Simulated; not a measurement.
Molecular dynamics of C$_{3}$H$_{6}$FNO (part 1 of 3)

The run: molecular dynamics of C$_{3}$H$_{6}$FNO, SMILES CC1OC1(N)F. Method and program: RKS r2SCAN-d3bjatm/def2-SVP.

The geometry comes from this level: PBE0-D4/def2-TZVP. Figures and captions count atoms from 1; the log counts them from 0 in places.

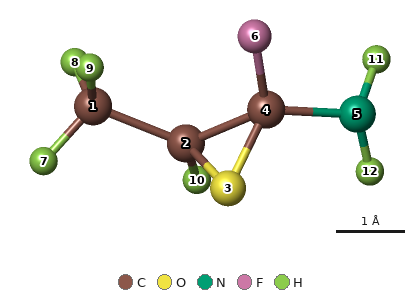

Figure 1. The input geometry (ball-and-stick view, seen at a tilt; atoms are numbered from 1 in the order of the input). Bond lengths as drawn: C–C 1.46 to 1.49 Å, C–F 1.36 Å, C–H 1.09 Å, C–N 1.40 Å, C–O 1.37 to 1.46 Å and H–N 1.01 Å.

The input
```yaml
crystal:
  periodic: [false, false, false]
  atoms:
    - {symbol: C, position_ang: [0.038658, -0.412027, 1.710406]}
    - {symbol: C, position_ang: [0.355357, -0.436243, 0.252602]}
    - {symbol: O, position_ang: [1.223983, 0.624663, -0.246848]}
    - {symbol: C, position_ang: [-0.072039, 0.600689, -0.686332]}
    - {symbol: N, position_ang: [-0.258719, 0.513827, -2.075252]}
    - {symbol: F, position_ang: [-0.877543, 1.575511, -0.192820]}
    - {symbol: H, position_ang: [0.907903, -0.721417, 2.295942]}
    - {symbol: H, position_ang: [-0.776899, -1.107619, 1.924541]}
    - {symbol: H, position_ang: [-0.261369, 0.586209, 2.026611]}
    - {symbol: H, position_ang: [0.608725, -1.409491, -0.167648]}
    - {symbol: H, position_ang: [-1.207419, 0.262705, -2.316569]}
    - {symbol: H, position_ang: [0.396463, -0.132008, -2.490732]}
basis:
  gaussian: {orbitals: def2-SVP}
hamiltonian: {xc: {name: r2SCAN}, dispersion: d3bjatm}
md: {timestep: 0.5 fs, n_steps: 50, ensemble: nve, temperature: 1500, initial_velocities: maxwell_boltzmann, seed: 577}
```

Run on 4 threads of Arm Neoverse V2, 23 GiB of memory available, shared host.

Launch command:
```bash
dft run in.yaml --threads 4 --pin off --events-out ev --progress --plain --max-ram 10444MiB
```

Log
```
Functional definition: r2SCAN
  name "r2SCAN"
  cite "Furness, Kaplan, Ning, Perdew & Sun, J. Phys. Chem. Lett. 11, 8208 (2020) doi:10.1021/acs.jpclett.0c02405"
  cite "Furness, Kaplan, Ning, Perdew & Sun, J. Phys. Chem. Lett. 11, 9248 (2020) doi:10.1021/acs.jpclett.0c03077"
  parent r2scan
  parameter k0 = 0.174
  parameter k1 = 0.065
  parameter a1 = 4.9479
  exchange = r2scan_x(k0 = k0, k1 = k1, a1 = a1)
  correlation = r2scan_c
1285 factors; their error is unknown
mean field evaluation 1: about -9441.1861 eV, gradient 6.4e1 eV
mean field evaluation 2: about -9436.1421 eV, gradient 7.9e1 eV
mean field evaluation 4: about -9449.8278 eV, gradient 4.7e0 eV
mean field evaluation 8: about -9449.8735 eV, gradient 5.8e-2 eV
mean field evaluation 16: about -9449.7962 eV, gradient 3.4e-4 eV
mean field -9449.79620320 eV, -347.2736051658 hartree, gradient 8.7e-6 eV, S^2 0.000000; 0 other end points of the search recorded, 0 dependent functions left out
the calculation of the forces begins
reference -9449.79621201 eV, -347.2736054895 hartree; 24, 24 occupied and 90, 90 virtual orbitals, 1285 factors
md step     0: t =     0.00 fs  T =  1500.0 K  F+E_penalty+E_count = -9449.85471595 eV  E_kin = 1.938900 eV  conserved = -9447.91581597 eV  (29 SCF iters)
these checks for a lower state are left out or cut short: starts, cluster_reference, orbital_swaps, neighbouring_geometries, increment
1285 factors; their error is unknown
mean field -9449.68640074 eV, -347.2695699996 hartree, gradient 2.3e-5 eV, S^2 0.000000; 0 other end points of the search recorded, 0 dependent functions left out
the calculation of the forces begins
reference -9449.68640950 eV, -347.2695703218 hartree; 24, 24 occupied and 90, 90 virtual orbitals, 1285 factors
md step     1: t =     0.50 fs  T =  1416.3 K  F+E_penalty+E_count = -9449.74493968 eV  E_kin = 1.830684 eV  conserved = -9447.91425563 eV  (31 SCF iters)
[... from here on the SCF iterations and repeated set-up lines of each step are left out, up to the last step ...]
md step     2: t =     1.00 fs  T =  1224.1 K  F+E_penalty+E_count = -9449.48927045 eV  E_kin = 1.582222 eV  conserved = -9447.90704891 eV  (30 SCF iters)
md step     3: t =     1.50 fs  T =  1010.5 K  F+E_penalty+E_count = -9449.20381619 eV  E_kin = 1.306129 eV  conserved = -9447.89768747 eV  (30 SCF iters)
md step     4: t =     2.00 fs  T =   879.2 K  F+E_penalty+E_count = -9449.03026444 eV  E_kin = 1.136498 eV  conserved = -9447.89376640 eV  (30 SCF iters)
md step     5: t =     2.50 fs  T =   873.8 K  F+E_penalty+E_count = -9449.02756728 eV  E_kin = 1.129426 eV  conserved = -9447.89814123 eV  (31 SCF iters)
md step     6: t =     3.00 fs  T =   949.4 K  F+E_penalty+E_count = -9449.13224645 eV  E_kin = 1.227135 eV  conserved = -9447.90511127 eV  (31 SCF iters)
md step     7: t =     3.50 fs  T =  1026.3 K  F+E_penalty+E_count = -9449.23564643 eV  E_kin = 1.326651 eV  conserved = -9447.90899541 eV  (31 SCF iters)
md step     8: t =     4.00 fs  T =  1051.5 K  F+E_penalty+E_count = -9449.26832120 eV  E_kin = 1.359112 eV  conserved = -9447.90920889 eV  (31 SCF iters)
md step     9: t =     4.50 fs  T =  1012.1 K  F+E_penalty+E_count = -9449.21594389 eV  E_kin = 1.308300 eV  conserved = -9447.90764341 eV  (31 SCF iters)
md step    10: t =     5.00 fs  T =   920.1 K  F+E_penalty+E_count = -9449.09519045 eV  E_kin = 1.189342 eV  conserved = -9447.90584805 eV  (31 SCF iters)
md step    11: t =     5.50 fs  T =   794.0 K  F+E_penalty+E_count = -9448.93066835 eV  E_kin = 1.026342 eV  conserved = -9447.90432665 eV  (31 SCF iters)
md step    12: t =     6.00 fs  T =   652.6 K  F+E_penalty+E_count = -9448.74632418 eV  E_kin = 0.843578 eV  conserved = -9447.90274576 eV  (31 SCF iters)
md step    13: t =     6.50 fs  T =   517.3 K  F+E_penalty+E_count = -9448.56920394 eV  E_kin = 0.668709 eV  conserved = -9447.90049459 eV  (32 SCF iters)
md step    14: t =     7.00 fs  T =   417.0 K  F+E_penalty+E_count = -9448.43668247 eV  E_kin = 0.539007 eV  conserved = -9447.89767548 eV  (33 SCF iters)
md step    15: t =     7.50 fs  T =   384.5 K  F+E_penalty+E_count = -9448.39278078 eV  E_kin = 0.496969 eV  conserved = -9447.89581169 eV  (32 SCF iters)
md step    16: t =     8.00 fs  T =   439.5 K  F+E_penalty+E_count = -9448.46496004 eV  E_kin = 0.568146 eV  conserved = -9447.89681435 eV  (32 SCF iters)
md step    17: t =     8.50 fs  T =   569.7 K  F+E_penalty+E_count = -9448.63719550 eV  E_kin = 0.736382 eV  conserved = -9447.90081307 eV  (32 SCF iters)
md step    18: t =     9.00 fs  T =   729.2 K  F+E_penalty+E_count = -9448.84860064 eV  E_kin = 0.942588 eV  conserved = -9447.90601297 eV  (53 SCF iters)
md step    19: t =     9.50 fs  T =   858.2 K  F+E_penalty+E_count = -9449.01987413 eV  E_kin = 1.109357 eV  conserved = -9447.91051731 eV  (32 SCF iters)
md step    20: t =    10.00 fs  T =   905.7 K  F+E_penalty+E_count = -9449.08366407 eV  E_kin = 1.170747 eV  conserved = -9447.91291720 eV  (32 SCF iters)
md step    21: t =    10.50 fs  T =   848.9 K  F+E_penalty+E_count = -9449.00884596 eV  E_kin = 1.097250 eV  conserved = -9447.91159581 eV  (32 SCF iters)
md step    22: t =    11.00 fs  T =   710.6 K  F+E_penalty+E_count = -9448.82421926 eV  E_kin = 0.918490 eV  conserved = -9447.90572944 eV  (33 SCF iters)
md step    23: t =    11.50 fs  T =   561.8 K  F+E_penalty+E_count = -9448.62464883 eV  E_kin = 0.726181 eV  conserved = -9447.89846788 eV  (32 SCF iters)
md step    24: t =    12.00 fs  T =   483.1 K  F+E_penalty+E_count = -9448.52029439 eV  E_kin = 0.624425 eV  conserved = -9447.89586930 eV  (32 SCF iters)
md step    25: t =    12.50 fs  T =   504.6 K  F+E_penalty+E_count = -9448.55152061 eV  E_kin = 0.652267 eV  conserved = -9447.89925407 eV  (33 SCF iters)
md step    26: t =    13.00 fs  T =   592.3 K  F+E_penalty+E_count = -9448.66961034 eV  E_kin = 0.765564 eV  conserved = -9447.90404601 eV  (34 SCF iters)
md step    27: t =    13.50 fs  T =   689.8 K  F+E_penalty+E_count = -9448.79850018 eV  E_kin = 0.891591 eV  conserved = -9447.90690890 eV  (32 SCF iters)
md step    28: t =    14.00 fs  T =   756.8 K  F+E_penalty+E_count = -9448.88615949 eV  E_kin = 0.978221 eV  conserved = -9447.90793883 eV  (33 SCF iters)
md step    29: t =    14.50 fs  T =   774.4 K  F+E_penalty+E_count = -9448.90902997 eV  E_kin = 1.000951 eV  conserved = -9447.90807894 eV  (33 SCF iters)
md step    30: t =    15.00 fs  T =   737.1 K  F+E_penalty+E_count = -9448.86042209 eV  E_kin = 0.952766 eV  conserved = -9447.90765582 eV  (32 SCF iters)
md step    31: t =    15.50 fs  T =   649.2 K  F+E_penalty+E_count = -9448.74559382 eV  E_kin = 0.839183 eV  conserved = -9447.90641080 eV  (32 SCF iters)
md step    32: t =    16.00 fs  T =   526.9 K  F+E_penalty+E_count = -9448.58501801 eV  E_kin = 0.681116 eV  conserved = -9447.90390207 eV  (33 SCF iters)
md step    33: t =    16.50 fs  T =   401.7 K  F+E_penalty+E_count = -9448.41956943 eV  E_kin = 0.519301 eV  conserved = -9447.90026805 eV  (34 SCF iters)
md step    34: t =    17.00 fs  T =   316.6 K  F+E_penalty+E_count = -9448.30625340 eV  E_kin = 0.409264 eV  conserved = -9447.89698967 eV  (33 SCF iters)
md step    35: t =    17.50 fs  T =   308.4 K  F+E_penalty+E_count = -9448.29488856 eV  E_kin = 0.398647 eV  conserved = -9447.89624114 eV  (33 SCF iters)
md step    36: t =    18.00 fs  T =   385.1 K  F+E_penalty+E_count = -9448.39655744 eV  E_kin = 0.497799 eV  conserved = -9447.89875847 eV  (32 SCF iters)
md step    37: t =    18.50 fs  T =   518.3 K  F+E_penalty+E_count = -9448.57307342 eV  E_kin = 0.669908 eV  conserved = -9447.90316587 eV  (32 SCF iters)
md step    38: t =    19.00 fs  T =   657.0 K  F+E_penalty+E_count = -9448.75688770 eV  E_kin = 0.849260 eV  conserved = -9447.90762799 eV  (32 SCF iters)
md step    39: t =    19.50 fs  T =   749.9 K  F+E_penalty+E_count = -9448.88010736 eV  E_kin = 0.969348 eV  conserved = -9447.91075960 eV  (32 SCF iters)
md step    40: t =    20.00 fs  T =   764.5 K  F+E_penalty+E_count = -9448.89898894 eV  E_kin = 0.988169 eV  conserved = -9447.91081954 eV  (32 SCF iters)
md step    41: t =    20.50 fs  T =   707.7 K  F+E_penalty+E_count = -9448.82100978 eV  E_kin = 0.914812 eV  conserved = -9447.90619761 eV  (31 SCF iters)
md step    42: t =    21.00 fs  T =   637.1 K  F+E_penalty+E_count = -9448.72278466 eV  E_kin = 0.823486 eV  conserved = -9447.89929908 eV  (31 SCF iters)
md step    43: t =    21.50 fs  T =   627.2 K  F+E_penalty+E_count = -9448.70792435 eV  E_kin = 0.810674 eV  conserved = -9447.89725039 eV  (32 SCF iters)
md step    44: t =    22.00 fs  T =   700.3 K  F+E_penalty+E_count = -9448.80752025 eV  E_kin = 0.905221 eV  conserved = -9447.90229947 eV  (32 SCF iters)
md step    45: t =    22.50 fs  T =   806.5 K  F+E_penalty+E_count = -9448.95032086 eV  E_kin = 1.042470 eV  conserved = -9447.90785049 eV  (31 SCF iters)
md step    46: t =    23.00 fs  T =   883.5 K  F+E_penalty+E_count = -9449.05089499 eV  E_kin = 1.142062 eV  conserved = -9447.90883338 eV  (31 SCF iters)
md step    47: t =    23.50 fs  T =   911.3 K  F+E_penalty+E_count = -9449.08453590 eV  E_kin = 1.177943 eV  conserved = -9447.90659297 eV  (31 SCF iters)
md step    48: t =    24.00 fs  T =   905.9 K  F+E_penalty+E_count = -9449.07535699 eV  E_kin = 1.170912 eV  conserved = -9447.90444496 eV  (31 SCF iters)
md step    49: t =    24.50 fs  T =   887.3 K  F+E_penalty+E_count = -9449.05078685 eV  E_kin = 1.146912 eV  conserved = -9447.90387458 eV  (31 SCF iters)
these checks for a lower state are left out or cut short: starts, cluster_reference, orbital_swaps, neighbouring_geometries, increment
1285 factors; their error is unknown
mean field -9448.95990056 eV, -347.2428716106 hartree, gradient 2.5e-5 eV, S^2 0.000000; 0 other end points of the search recorded, 0 dependent functions left out
the calculation of the forces begins
reference -9448.95990928 eV, -347.2428719311 hartree; 24, 24 occupied and 90, 90 virtual orbitals, 1285 factors
1285 factors; their error is unknown
mean field evaluation 416: about -9448.9599 eV, gradient 3.3e-2 eV
mean field -9448.95990056 eV, -347.2428716106 hartree, gradient 2.5e-5 eV, S^2 0.000000; 1 other end points of the search recorded, 0 dependent functions left out
the calculation of the forces begins
reference -9448.95990928 eV, -347.2428719311 hartree; 24, 24 occupied and 90, 90 virtual orbitals, 1285 factors
md step    50: t =    25.00 fs  T =   862.1 K  F+E_penalty+E_count = -9449.01851955 eV  E_kin = 1.114338 eV  conserved = -9447.90418130 eV  (51 SCF iters)
```

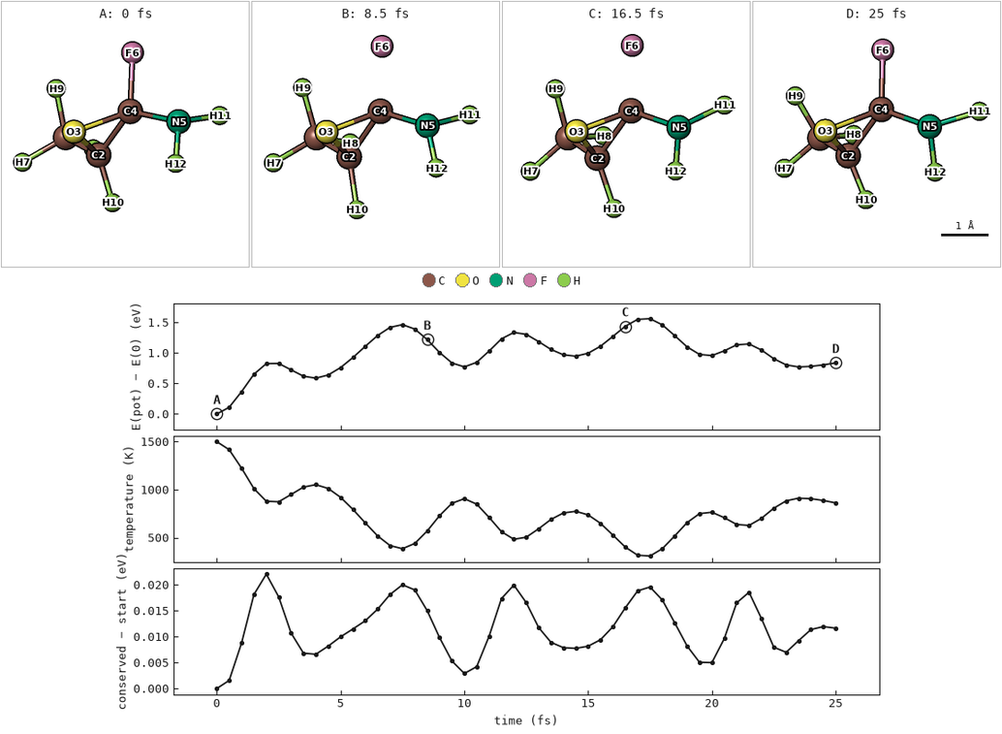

Figure 2. Frames of the molecular dynamics (ball-and-stick, seen at a tilt) above the curves, on which the letters mark them. The trajectory kept here has 51 frames over 25 fs. The temperature starts at 1500 K, ranges from 308 to 1500 K and averages 664 K over the second half. The potential energy ends 0.836 eV above its first value. The conserved quantity stays within 0.022 eV. After an unweighted best fit of the last frame on the first, the root-mean-square displacement is 0.25 Å, and H12 has moved furthest (0.49 Å).

```
Total energy: -9449.01852827 eV, -347.2450261391 hartree
Atom 0 at     0.002022    -0.443850     1.655436 Å, force    -0.051478     0.133537     0.218382 eV/Å
Atom 1 at     0.423919    -0.419794     0.237647 Å, force    -1.414155     2.365735     0.305138 eV/Å
Atom 2 at     1.250193     0.673701    -0.277830 Å, force    -0.546703     0.049692     0.470708 eV/Å
Atom 3 at    -0.094667     0.634155    -0.659520 Å, force     0.132375    -0.398388    -0.219685 eV/Å
Atom 4 at    -0.215052     0.411149    -2.063286 Å, force    -3.124409     0.497153    -2.288426 eV/Å
Atom 5 at    -0.913022     1.610214    -0.134846 Å, force     0.690277    -0.689796    -0.731841 eV/Å
Atom 6 at     0.669712    -0.986810     2.290000 Å, force     0.766012    -0.993034     0.497330 eV/Å
Atom 7 at    -1.011223    -0.862753     1.789483 Å, force     0.089296     0.173503    -0.128795 eV/Å
Atom 8 at     0.075126     0.550221     2.060254 Å, force    -0.466688     0.938744     0.185558 eV/Å
Atom 9 at     0.587784    -1.337439    -0.223457 Å, force     0.684963    -2.139826    -1.026701 eV/Å
Atom 10 at    -1.189150     0.433179    -2.661882 Å, force     2.671512     0.475542     2.819861 eV/Å
Atom 11 at     0.070261    -0.539192    -2.235744 Å, force     0.569000    -0.412862    -0.101529 eV/Å
Dipole moment:    -0.367416    -0.627879    -0.058710 e Å
```

Trajectory as extended XYZ (Å, eV, eV/Å), 51 frames, from step=0 to step=50
```
12
Properties=species:S:1:pos:R:3:forces:R:3 step=0 time_fs=0.0 energy=-9449.85472 temperature=1500.0
C     0.0387   -0.4120    1.7104    0.0310  -0.0056  -0.1283
C     0.3554   -0.4362    0.2526   -0.0967  -0.0353   0.2223
O     1.2240    0.6247   -0.2468    0.2916   0.1408  -0.0348
C    -0.0720    0.6007   -0.6863   -0.0874   0.1288  -0.2849
N    -0.2587    0.5138   -2.0753    0.1548   0.2464   0.0986
F    -0.8775    1.5755   -0.1928   -0.1938   0.1744   0.1769
H     0.9079   -0.7214    2.2959    0.2327  -0.0810   0.1800
H    -0.7769   -1.1076    1.9245   -0.2192  -0.1915   0.0755
H    -0.2614    0.5862    2.0266   -0.0851   0.2944   0.0742
H     0.6087   -1.4095   -0.1676    0.0978  -0.3829  -0.1460
H    -1.2074    0.2627   -2.3166   -0.2970  -0.0846  -0.0888
H     0.3965   -0.1320   -2.4907    0.1712  -0.2041  -0.1445
12
Properties=species:S:1:pos:R:3:forces:R:3 step=1 time_fs=0.5 energy=-9449.74494 temperature=1416.3
C     0.0404   -0.4115    1.7094   -0.4326  -0.3200  -0.4743
C     0.3567   -0.4401    0.2492   -0.2304   0.8446   0.7658
O     1.2226    0.6238   -0.2502    0.3231   0.2412   0.0136
C    -0.0713    0.5997   -0.6855   -0.0670   0.2446  -0.2906
N    -0.2555    0.5108   -2.0755    2.7208  -0.0430  -0.0149
F    -0.8828    1.5823   -0.1878    0.0275  -0.1306  -0.0138
H     0.8813   -0.7205    2.3079    0.7272  -0.2946   0.3846
H    -0.7839   -1.1051    1.9150   -0.1564  -0.1000   0.0683
H    -0.2500    0.5756    2.0312   -0.2464   0.6802   0.1155
H     0.6245   -1.3849   -0.1611    0.2590  -1.2535  -0.5011
H    -1.1666    0.2657   -2.2990   -2.4212  -0.5491  -0.6135
H     0.3925   -0.1717   -2.5177   -0.5036   0.6802   0.5605
12
Properties=species:S:1:pos:R:3:forces:R:3 step=2 time_fs=1.0 energy=-9449.48927 temperature=1224.1
C     0.0421   -0.4111    1.7083   -0.8636  -0.6120  -0.7915
C     0.3581   -0.4438    0.2460   -0.3839   1.6960   1.2927
O     1.2212    0.6230   -0.2536    0.3554   0.3419   0.0669
C    -0.0705    0.5988   -0.6848   -0.0452   0.3428  -0.2974
N    -0.2517    0.5077   -2.0757    5.1916  -0.1088  -0.0183
F    -0.8881    1.5890   -0.1827    0.2332  -0.4147  -0.1918
H     0.8565   -0.7202    2.3208    1.1619  -0.4968   0.5743
H    -0.7913   -1.1027    1.9056   -0.0823   0.0006   0.0597
H    -0.2392    0.5667    2.0361   -0.3912   1.0239   0.1472
H     0.6410   -1.3634   -0.1558    0.4437  -2.0949  -0.8455
H    -1.1317    0.2675   -2.2829   -4.6638  -1.0696  -1.1377
H     0.3873   -0.2098   -2.5433   -0.9558   1.3915   1.1414
12
Properties=species:S:1:pos:R:3:forces:R:3 step=3 time_fs=1.5 energy=-9449.20382 temperature=1010.5
C     0.0435   -0.4108    1.7071   -1.2082  -0.8520  -1.0179
C     0.3593   -0.4472    0.2430   -0.5085   2.3643   1.7307
O     1.2199    0.6222   -0.2570    0.3908   0.4421   0.1270
C    -0.0698    0.5979   -0.6841   -0.0290   0.4242  -0.3047
N    -0.2471    0.5046   -2.0760    6.9199  -0.1124  -0.0641
F    -0.8934    1.5957   -0.1777    0.4237  -0.6771  -0.3573
H     0.8345   -0.7212    2.3351    1.4790  -0.6611   0.7035
H    -0.7989   -1.1004    1.8964   -0.0061   0.1008   0.0520
H    -0.2293    0.5602    2.0414   -0.5047   1.2804   0.1563
H     0.6585   -1.3468   -0.1525    0.6033  -2.7552  -1.1127
H    -1.1078    0.2667   -2.2696   -6.3547  -1.4644  -1.4983
H     0.3799   -0.2446   -2.5661   -1.2055   1.9104   1.5855
12
Properties=species:S:1:pos:R:3:forces:R:3 step=4 time_fs=2.0 energy=-9449.03026 temperature=879.2
C     0.0448   -0.4107    1.7056   -1.4258  -1.0159  -1.0951
C     0.3605   -0.4500    0.2404   -0.5418   2.6993   2.0082
O     1.2186    0.6215   -0.2603    0.4315   0.5406   0.1954
C    -0.0691    0.5972   -0.6835   -0.0253   0.4884  -0.3123
N    -0.2413    0.5015   -2.0762    7.2283  -0.2769  -0.3120
F    -0.8986    1.6023   -0.1727    0.5997  -0.9172  -0.5110
H     0.8160   -0.7237    2.3511    1.6352  -0.7639   0.7296
H    -0.8065   -1.0978    1.8872    0.0641   0.1924   0.0468
H    -0.2207    0.5567    2.0470   -0.5750   1.4119   0.1313
H     0.6774   -1.3369   -0.1519    0.6753  -3.0869  -1.2366
H    -1.0992    0.2623   -2.2598   -6.7728  -1.5244  -1.5491
H     0.3695   -0.2748   -2.5852   -1.2934   2.2526   1.9048
12
Properties=species:S:1:pos:R:3:forces:R:3 step=5 time_fs=2.5 energy=-9449.02757 temperature=873.8
C     0.0457   -0.4108    1.7040   -1.5009  -1.0899  -0.9885
C     0.3616   -0.4524    0.2382   -0.4349   2.6239   2.0852
O     1.2174    0.6209   -0.2636    0.4781   0.6351   0.2718
C    -0.0683    0.5965   -0.6830   -0.0401   0.5358  -0.3227
N    -0.2342    0.4984   -2.0765    5.9708  -0.6891  -0.7777
F    -0.9037    1.6087   -0.1678    0.7624  -1.1354  -0.6533
H     0.8014   -0.7280    2.3688    1.6168  -0.7910   0.6270
H    -0.8140   -1.0948    1.8782    0.1223   0.2688   0.0453
H    -0.2134    0.5567    2.0530   -0.5965   1.3982   0.0656
H     0.6980   -1.3343   -0.1542    0.6100  -3.0127  -1.1816
H    -1.1068    0.2543   -2.2538   -5.7292  -1.1860  -1.2874
H     0.3561   -0.2996   -2.5997   -1.2588   2.4422   2.1162
12
Properties=species:S:1:pos:R:3:forces:R:3 step=6 time_fs=3.0 energy=-9449.13225 temperature=949.4
C     0.0464   -0.4111    1.7021   -1.4468  -1.0723  -0.7011
C     0.3625   -0.4542    0.2364   -0.1785   2.1752   1.9723
O     1.2163    0.6203   -0.2669    0.5296   0.7224   0.3544
C    -0.0676    0.5959   -0.6825   -0.0782   0.5683  -0.3415
N    -0.2261    0.4951   -2.0770    3.7075  -1.2228  -1.3171
F    -0.9087    1.6151   -0.1630    0.9130  -1.3326  -0.7845
H     0.7907   -0.7343    2.3880    1.4443  -0.7431   0.3980
H    -0.8212   -1.0912    1.8693    0.1642   0.3257   0.0481
H    -0.2076    0.5600    2.0591   -0.5711   1.2431  -0.0398
H     0.7200   -1.3390   -0.1594    0.3967  -2.5668  -0.9615
H    -1.1281    0.2435   -2.2508   -3.7499  -0.5945  -0.8589
H     0.3397   -0.3186   -2.6092   -1.1308   2.4976   2.2317
```

Cost: the run behind this (12 atoms in its input) needed 91 s of wall time on 4 threads of Arm Neoverse V2. The machine was shared, and the program was a development build.
